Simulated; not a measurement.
# The (100) face of fcc Al (6-atom slab): surface electronic structure

Aim: the bands that angle-resolved photoemission would see on the (100) face of fcc Al (6-atom slab), and the vacuum level.

From the literature, measured:
- Work function, clean Al(100): 4.41 eV (quoted literature experimental value). Quoted in “Microstructure, Corrosion and Mechanical Properties of TiC Particles/Al-5Mg Composite Fillers for Tungsten Arc Welding of 5083 Aluminum Alloy”, 2019, pmc:6766326.
- Band energy, surface-state band bottom at Gamma-bar, energy below Fermi level: 2.76 eV (angle-resolved UPS (He I); sputtered and annealed clean single-crystal surface; Band bottom from a parabolic fit to the photoemission dispersion; Table II credits the experimental values to ref. 10). Quoted in “Theoretical analysis of the electronic structure of the stable and metastable c(2x2) phases of Na on Al(001): Comparison with angle-resolved ultra-violet photoemission spectra”, 1998, arxiv:cond-mat/9808012.

Method: DFT, PBEsol, plane-wave PAW, default files, scalar-relativistic.

### Step 1. The starting structure

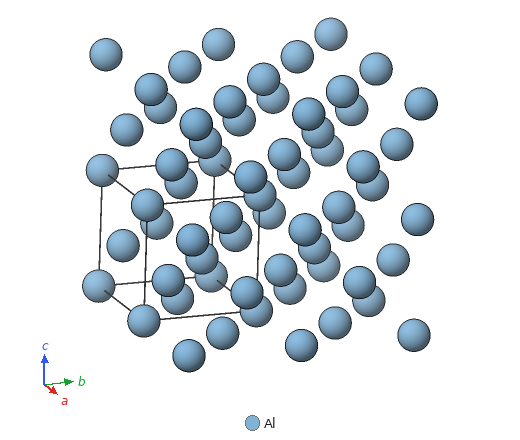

The cell as given, slightly off an axis (aluminium light blue). 2×2×2 cells are drawn. This picture shows the conventional cell, with its axes. Some periodic images of atoms are drawn too.

### Step 2. The crystal that the slab is cut from

The crystal itself, as given and without relaxation, is the reference for what the surface changes.

Input file input.yaml:

```yaml
crystal:
  lattice:
    - [0.0, 2.024805, 2.024805]
    - [2.024805, 0.0, 2.024805]
    - [2.024805, 2.024805, 0.0]
  atoms:
    - { symbol: Al, position: [0.0, 0.0, 0.0] }
kpoints:
  mp_grid: { grid: [16, 16, 16] }
scf:
  occupations: { method: fermi_dirac, width: 0.05 }
  n_extra_bands: 12
hamiltonian:
  xc: pbesol
  pseudopotentials: { kind: paw }
output:
  forces: true
  stress: true
  efg: { contact_densities: true }
  dos:
    projected: true
    de: 0.05
    e_range: [-30, 12]
    nscf_kmesh: { grid: [24, 24, 24] }
```

Started as:

```sh
$ dft run input.yaml --threads 2 --pin off --max-ram 4096MiB --backend cpu --events-out ev --progress --plain --runs-dir out
```

Numbers of over 12 decimals in the logs are rounded to 6 here.

The log of the run:

```text
scf.n_extra_bands = 12 over 2 filled bands (N_el = 3.0): the run solves 14 bands
Engine: dft, aarch64-unknown-linux-gnu
Pseudopotentials: kind: paw
Pseudopotential: Al, paw, valence charge 3, recommended cutoff 420 eV (normal), Al.paw
Functional definition: PBEsol
  exchange = pbesol_x
  correlation = pbesol_c
Crystal: 1 atoms, lattice volume = 16.603 Å³
Basis set: ecut = 420 eV, 331 PW (Γ), exchange–correlation on 40×40×40 points (8 copies of the dense FFT grid, shifted against one another)
Bands: 14, of which v1, the nominal top of the filled ones, is band 2 counted from 1 (1 counted from 0)
Symmetry: 48 space group operations
Space group: Fm-3m (ITA 225), of the structure as read, at distance tolerance 2.6e-5 Å
k-points: 145 of 4096
Non-local potential: Al, projectors of the file, l = 0: 2, l = 1: 2, l = 2: 1
PAW form: soft (Blöchl's): semilocal exchange-correlation on the pseudo side does not see the compensation charge
PAW frozen core: Al, regenerated for the run's functional, and the local potential with it (the file was generated under x = pbe(κ = 0.804, μ = 0.219515), c = pbe(β = 0.066725))
PAW one-centre angular grid: Al, 110 points (default); XC on 64 Gauss nodes
Initial density: superposition of atomic densities (neutral atoms: chi_scale 0, normalization atom), corrected by the library's trained network
Initial wavefunctions: pseudopotential atomic-orbital guess
Functional: x = pbesol(κ = 0.804, μ = 0.123457), c = pbesol(β = 0.046)
SCF iter   1: F=—  HF=-524.552233 eV  |F-HF|=—  |Δ(HF+E_count)|=         —  Δρ=7.04e-4  dr2=3.82e-5  ethr=1.77e-3  ⟨swp⟩=4.7  Hψ=11958  notcnv=0  defer=260
preconditioner: auto → none  [metal: Δε(μ)=0.104 eV  Ē_g=24.935 eV  σ=0.050 eV  W_gap=0.46  n_scr=0 (ndim 8)  ℏωp=15.8 eV  f_vac=0.000  D(μ)=0.27/eV (n_scr^D=0)]
SCF iter   2: F=—  HF=-524.552253 eV  |F-HF|=—  |Δ(HF+E_count)|=   2.01e-5  Δρ=3.41e-4  dr2=8.13e-6  ethr=1.27e-6  ⟨swp⟩=1.7  Hψ=3308  notcnv=0  defer=464
iter 3 did not close the SCF: its close was put off for the readings that it lacked (scf_convergence_deferred on its scf_iter line)
SCF iter   3: F=-524.552259 eV  HF=-524.552259 eV  |F-HF|=1.39e-8  |Δ(HF+E_count)|=   5.43e-6  Δρ=1.76e-5  dr2=4.26e-8  ethr=2.71e-7  ⟨swp⟩=1.0  Hψ=1240  notcnv=0  defer=464
iter 4 did not close the SCF: its close was put off for the readings that it lacked (scf_convergence_deferred on its scf_iter line)
SCF iter   4: F=-524.552259 eV  HF=-524.552259 eV  |F-HF|=2.40e-9  |Δ(HF+E_count)|=   7.52e-9  Δρ=5.52e-6  dr2=4.88e-9  ethr=1.42e-9  ⟨swp⟩=1.0  Hψ=1241  notcnv=0  defer=464
iter 5 did not close the SCF: its close was put off for the readings that it lacked (scf_convergence_deferred on its scf_iter line)
SCF iter   5: F=-524.552259 eV  HF=-524.552259 eV  |F-HF|=2.73e-12  |Δ(HF+E_count)|=   2.19e-9  Δρ=2.46e-7  dr2=8.79e-12  ethr=1.63e-10  ⟨swp⟩=1.2  Hψ=1266  notcnv=0  defer=464
SCF iter   6: F=-524.552259 eV  HF=-524.552259 eV  |F-HF|=0.00e0  |Δ(HF+E_count)|=  2.61e-12  Δρ=5.97e-8  dr2=5.61e-13  ethr=1.00e-12  ⟨swp⟩=5.8  Hψ=9340  notcnv=0
SCF 1 converged in 6 iterations: F = -524.552259 eV  dr2 = 5.61e-13
  greatest PAW one-centre occupation: 0.449 electrons in one spin orbital (limit 2), on the Al atom at site 0 (counted from 0), in its partial waves of l = 0
NSCF: frozen V_eff on 413 k-points
SCF converged after 6 iterations
Free energy (F): -524.552259 eV
Harris-Foulkes:  -524.552259 eV  (|F-HF|=0.00e0)
Internal energy: -524.549866 eV  (E = F + TS)
E sigma→0 (E₀):  -524.551062 eV
Entropy (-TS):   -0.002393 eV (-2.393 meV/atom)
Fermi energy:    7.856174 eV
--- Per-component energies (eV) ---
  E_band       = 10.247773
  E_kinetic    = 22.717858
  E_local      = 9.669282  (includes V_loc(G=0)·N_el)
  E_nonlocal   = 10.347792
  E_hartree    = 0.101463
  E_xc         = -39.350918
  E_vxc        = -29.091705  (∫ρ·V_xc dr)
  E_paw        = -454.691428  (= ΣΔE_a)
  E_vpaw       = -3.598378  (= ΣTr[D̂ρ^β])
  E_aug_tail   = -0.000003  (compensation charges beyond the density's cutoff)
  E_ewald      = -73.363052
  E_core_change = 0.019139  (= ΣΔE_core)
  E_smearing   = -0.002393  (= −TS)
  E_closure    = 0.000000  (closes the sum)
  Σ components = -524.552259   (vs F -524.552259, Δ=0.00e0)
--- Forces (eV/Å), atoms counted from 1 ---
  atom   1  Al    -0.00000000    -0.00000000     0.00000000
  max |Σ_I F_I| component: 9.24e-33 eV/Å
--- Stress (GPa, compression-positive) ---
       -2.031727      -0.000000      -0.000000
       -0.000000      -2.031727      -0.000000
       -0.000000       0.000000      -2.031727
  P = ⅓ Tr σ = -2.0317 GPa (-20.317 kbar)
--- PAW observables at the nuclei: V_zz in 10²¹ V/m², potentials from the cell's mean, atoms counted from 1 ---
  atom   1  Al V_zz =    -0.000000   η = 0.0000   by run symmetry: forbidden
            electrostatic potential = -1229.358300 V   contact ρ = 10045.443264 e/Å³
--- Band table (eV; the first three rows and the last of 145) ---
  k-point 0: bands = [-3.2594, 20.2993, 20.2993, 20.2993, 21.8139, 21.8139, ... 8 higher]
  k-point 1: bands = [-3.1538, 18.5564, 19.9386, 19.9386, 22.3355, 22.3355, ... 8 higher]
  k-point 2: bands = [-2.8373, 16.0716, 19.3828, 19.3828, 22.4448, 23.3119, ... 8 higher]
  k-point 144: bands = [6.9852, 6.9852, 7.9860, 8.8891, 23.5005, 23.5005, ... 8 higher]
```

The job ended after 2.7 s (2 threads of Arm Neoverse V1, shared host; peak memory 0.29 GiB).

The column dr2 measures how far the density is from self-consistency, as an energy; F and HF (Harris–Foulkes) agree once it is small.

This step gave:

| Quantity | Value |
| --- | --- |
| free energy | -524.5523 eV |
| energy at zero smearing | -524.5511 eV |
| smearing term TS | 0.002393 eV |
| Fermi energy | 7.856 eV |
| symmetry operations | 48 |
| pressure | -2.032 GPa |
| zero of energy | Fermi level |
| share of occupied states in no projected shell | 0.0145 of the occupied states in the window |
| DOS at the Fermi level | 0.397 states/eV/cell |

Maxima picked by a test of local sharpness, so broad peaks and shoulders can be missing; peaks within 0.45 eV of a curve's cut are left out. Valence peaks, by row:

| photon energy (eV) | binding energy (eV) | height (% of the maximum within 13 eV) | main shell | its share (%) |
| --- | --- | --- | --- | --- |
| 21.2 | 4.8 | 78.71 | Al 3s | 77.15 |
| 21.2 | 2.95 | 92.33 | Al 3s | 76.51 |
| 21.2 | 0.9 | 100 | Al 3s | 78.24 |
| 60 | 2.8 | 96.26 | Al 3p | 61.95 |
| 60 | 0.9 | 100 | Al 3p | 59.19 |
| 1487 | 4.85 | 78.39 | Al 3s | 84.5 |
| 1487 | 2.95 | 91.67 | Al 3s | 83.9 |
| 1487 | 0.9 | 100 | Al 3s | 85.19 |
| 2150 | 4.9 | 78.21 | Al 3s | 89.44 |
| 2150 | 3 | 91.26 | Al 3s | 88.99 |
| 2150 | 0.9 | 100 | Al 3s | 89.86 |
| 8048 | 4.95 | 77.95 | Al 3s | 97.56 |
| 8048 | 3.05 | 90.59 | Al 3s | 97.44 |
| 8048 | 0.95 | 100 | Al 3s | 97.65 |

The spectra weight each projected shell by its atomic cross section (Dirac–Hartree–Slater) and angular factor, for linear light with the analyser at 10° from the polarisation. Broadening, on top of any smearing of the DOS itself: a Gaussian of 0.6 eV and a Lorentzian of 0.1 eV plus 0.05 times the binding energy (full widths), Fermi edge at 20 K. Curves are cut 10 eV under the photon energy, above any shell that the free atom's threshold puts out of reach, or at the lower edge of the window: 11.2 eV at 21.2 eV, 12.6 eV at 60 eV, 12.6 eV at 1486.7 eV, 12.6 eV at 2150 eV and 12.6 eV at 8047.8 eV. Dipole terms alone, which is rough above 3 keV; no background, satellites or final-state effects.

How the area divides among the shells (%):

```
shell  21.2 eV  60 eV  1486.7 eV  2150 eV  8047.8 eV
Al 3s     79.2   42.2       85.9     90.4       97.8
Al 3p     20.8   57.8       14.1      9.6        2.2
```

At the Fermi level the DOS is 0.40 states/eV a cell, and on the broadened curves Al 3p holds 63 % of the total there.

### Step 3. Relaxing the atoms

System of this step: Al. The cell holds 6 atoms: 6 Al. Its edges and angles: a = 2.864 Å, b = 4.050 Å, c = 24.124 Å, α = 90.0°, β = 90.0°, γ = 135.0°. It derives from Al. How the cell was made: stoichiometric; both faces alike. Regions: L1, 1 atom (1 Al); L2, 1 atom (1 Al); L3, 1 atom (1 Al); mid, 1 atom (1 Al); rest, 2 atoms (2 Al). Vacuum lies along c.

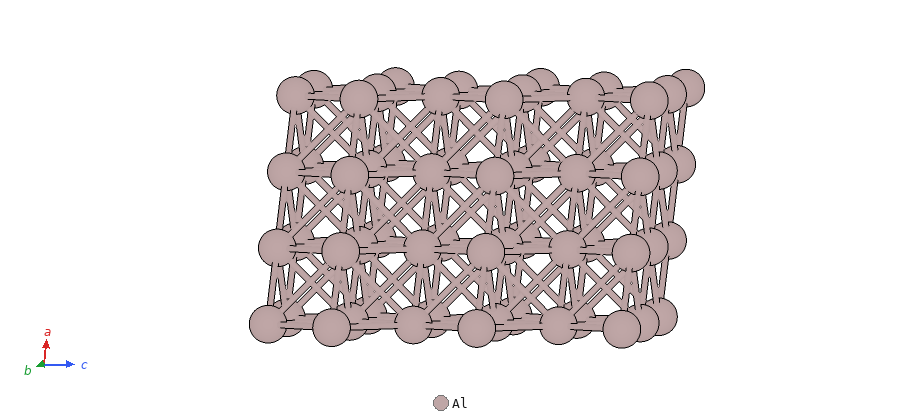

The cell of this step (aluminium light grey). 3×2×1 cells are drawn. Some periodic images of atoms are drawn too.

Levels and vacuum steps follow bond lengths, so the atoms are relaxed first. 2 atoms are held to stand for the bulk.

Input file input.yaml:

```yaml
crystal:
  lattice:
    - [2.8635066922, 0.0, 0.0]
    - [-2.8635066922, 2.8635066922, 0.0]
    - [0.0, 0.0, 24.124025]
  atoms:
    - { symbol: Al, position: [1.0, 1.0, 0.709832833] }
    - { symbol: Al, position: [1.0, 0.5, 0.6258997] }
    - { symbol: Al, position: [1.0, 1.0, 0.541966567] }
    - { symbol: Al, position: [1.0, 0.5, 0.458033433] }
    - { symbol: Al, position: [1.0, 1.0, 0.3741003] }
    - { symbol: Al, position: [1.0, 0.5, 0.290167167] }
kpoints:
  mp_grid: { grid: [14, 14, 1] }
scf:
  occupations: { method: fermi_dirac, width: 0.05 }
  n_extra_bands: 8
hamiltonian:
  xc: pbesol
  pseudopotentials: { kind: paw }
output:
  forces: true
  write_potential: true
  volumetric_format: []
relax:
  f_tol: 0.03
  max_steps: 45
  constraints: [{ sites: [2, 3] }]
```

The log of the run:

```text
[...]
Crystal: 6 atoms, lattice volume = 197.809 Å³
Basis set: ecut = 420 eV, 3877 PW (Γ), exchange–correlation on 40×60×324 points (8 copies of the dense FFT grid, shifted against one another)
Bands: 17, of which v1, the nominal top of the filled ones, is band 9 counted from 1 (8 counted from 0)
Symmetry: 16 space group operations
[...]
k-points: 36 of 196
[...]
SCF iter   1: F=—  HF=-3146.147073 eV  |F-HF|=—  |Δ(HF+E_count)|=         —  Δρ=1.16e-3  dr2=2.39e-2  ethr=1.77e-3  ⟨swp⟩=9.3  Hψ=4604  notcnv=0  defer=11
[...]
SCF iter   6: F=-3146.146175 eV  HF=-3146.146175 eV  |F-HF|=1.83e-9  |Δ(HF+E_count)|=   2.24e-8  Δρ=8.36e-7  dr2=6.26e-9  ethr=9.90e-10  ⟨swp⟩=8.2  Hψ=3797  notcnv=0
SCF 1 converged in 6 iterations: F = -3146.146175 eV  dr2 = 6.26e-9
[...]
relax step   1: F+E_penalty+E_count = -3146.14617502 eV  Δ(F+E_penalty+E_count) = +0.000e0 eV  max|allowed force component| = 7.058e-2 eV/Å  Δτ_max = 0.0000 Å  (6 SCF iters, dr2 threshold 2.25e-5 eV, accepted)
[...]
iter 1 solved again at ethr=1.93e-4 eV; its pass at ethr=3.10e-3 eV (dr2=3.48e-2 eV) is discarded
[...]
SCF iter   6: F=-3146.148421 eV  HF=-3146.148421 eV  |F-HF|=4.31e-8  |Δ(HF+E_count)|=   1.29e-7  Δρ=2.25e-6  dr2=8.23e-8  ethr=5.56e-10  ⟨swp⟩=8.8  Hψ=3883  notcnv=0
SCF 2 converged in 6 iterations: F = -3146.148421 eV  dr2 = 8.23e-8
[...]
relax step   2: F+E_penalty+E_count = -3146.14842119 eV  Δ(F+E_penalty+E_count) = -2.246e-3 eV  max|allowed force component| = 1.438e-2 eV/Å  Δτ_max = 0.0331 Å  (6 SCF iters, accepted)
NSCF: frozen V_eff on 36 k-points
the band table was solved once a step of the walk had ended and its energy, with any forces and stress, was formed, with the checks that follow a solve (6395 applications of the Hamiltonian). They found nothing against the state; the energy, forces and stress were not computed again (output.eigenvalues in the input reference)
WARN: The output density's exchange-correlation potential varies sharply where the density is thin. Do not read a vacuum level from v_tot or v_xc, or from such a field of the output density. On a cell that repeats whose density bears no net charge and no dipole along the vacuum's axis use v_es (v_loc + v_h of the components); under efield.dipole_correction with no amplitude use v_es + v_field, which holds any externa [...]
SCF converged after 6 iterations
Free energy (F): -3146.148421 eV
[...]
Internal energy: -3146.121010 eV  (E = F + TS)
E sigma→0 (E₀):  -3146.134716 eV
Entropy (-TS):   -0.027411 eV (-4.569 meV/atom)
Fermi energy:    1.834686 eV
[...]
--- Forces (eV/Å), atoms counted from 1 ---
  atom   1  Al    -0.00000000     0.00000000    -0.01151128
  atom   2  Al    -0.00000000     0.00000000     0.01438136
  atom   3  Al     0.00000000     0.00000000    -0.10997779
  atom   4  Al    -0.00000000     0.00000000     0.10997779
  atom   5  Al     0.00000000     0.00000000    -0.01438136
  atom   6  Al     0.00000000     0.00000000     0.01151128
  max |Σ_I F_I| component: 1.73e-17 eV/Å
--- Band table (eV; the first three rows and the last of 36) ---
  k-point 0: bands = [... 5 lower, -1.8231, -0.2897, 2.5393, 4.5481, 5.8679, 6.1648, 7.2477, 7.5486, ... 4 higher]
  k-point 1: bands = [... 5 lower, -1.7343, -0.2046, 2.6229, 4.6298, 5.5440, 5.9610, 6.1192, 6.2881, ... 4 higher]
  k-point 2: bands = [... 5 lower, -1.4685, 0.0501, 2.8376, 3.6245, 4.1342, 4.9423, 5.2361, 6.2363, ... 4 higher]
  k-point 35: bands = [... 5 lower, 0.4112, 0.7773, 0.7773, 1.0421, 1.0421, 2.1004, 2.1004, 2.2305, ... 4 higher]
--- Relaxed structure (2 steps of the walk, 2 accepted, 0 SCFs on fresh bases) ---
  F+E_penalty+E_count = -3146.14842119 eV   max|allowed force component| = 1.438e-2 eV/Å
  atoms:
    - { symbol: Al, position: [1.000000, 1.000000, 0.708521] }
    - { symbol: Al, position: [1.000000, 0.500000, 0.624526] }
    - { symbol: Al, position: [1.000000, 1.000000, 0.541967] }
    - { symbol: Al, position: [1.000000, 0.500000, 0.458033] }
    - { symbol: Al, position: [1.000000, 1.000000, 0.375474] }
    - { symbol: Al, position: [1.000000, 0.500000, 0.291479] }
```

Run time: 8.1 s. Hardware: 2 threads; peak memory 0.47 GiB.

Step by step:

```csv
step,energy less that of the first step (eV),largest force component (eV/Å)
1,0.0000,0.0706
2,-0.0022,0.0144
```

The run keeps the 16 symmetry operations that it works with, so distortions that break them were not tested.

The atoms that moved most (Å):

| atom | dx | dy | dz | length |
| --- | --- | --- | --- | --- |
| Al5 | 0.000 | 0.000 | 0.033 | 0.033 |
| Al2 | 0.000 | 0.000 | -0.033 | 0.033 |
| Al6 | 0.000 | 0.000 | 0.032 | 0.032 |
| Al1 | 0.000 | 0.000 | -0.032 | 0.032 |

Final coordinates:

```xyz
6
Lattice="2.8635 0.0000 0.0000 -2.8635 2.8635 0.0000 0.0000 0.0000 24.1240" Properties=species:S:1:pos:R:3
Al    0.0000    2.8635   17.0924
Al    1.4318    1.4318   15.0661
Al    0.0000    2.8635   13.0744
Al    1.4318    1.4318   11.0496
Al    0.0000    2.8635    9.0579
Al    1.4318    1.4318    7.0316
```

This step gave:

* free energy: -3146.1484 eV
* energy at zero smearing: -3146.1347 eV
* smearing term TS: 0.02741 eV
* Fermi energy: 1.835 eV
* symmetry operations: 16
* work function, upper face: 4.319 eV
* work function, lower face: 4.319 eV

The relaxation ends 0.4 meV an atom lower, with a largest force component of 0.014 eV/Å on the free atoms.

(Continued in part 2 of 3.)

[Logs are printed without paths, hosts, clocks, repeated set-up lines and the standing remarks that a program may print on its own settings, such as how far it seeks lower states.]

[Hosts, paths, dates, database ids (printed as entryN), source tags and the programs' standing remarks are cut or masked in the printed files.]

[Maps of the electrostatic potential energy from the program leave out the sawtooth potential of an applied field or a dipole correction, so their vacuum need not be flat; work functions include it.]
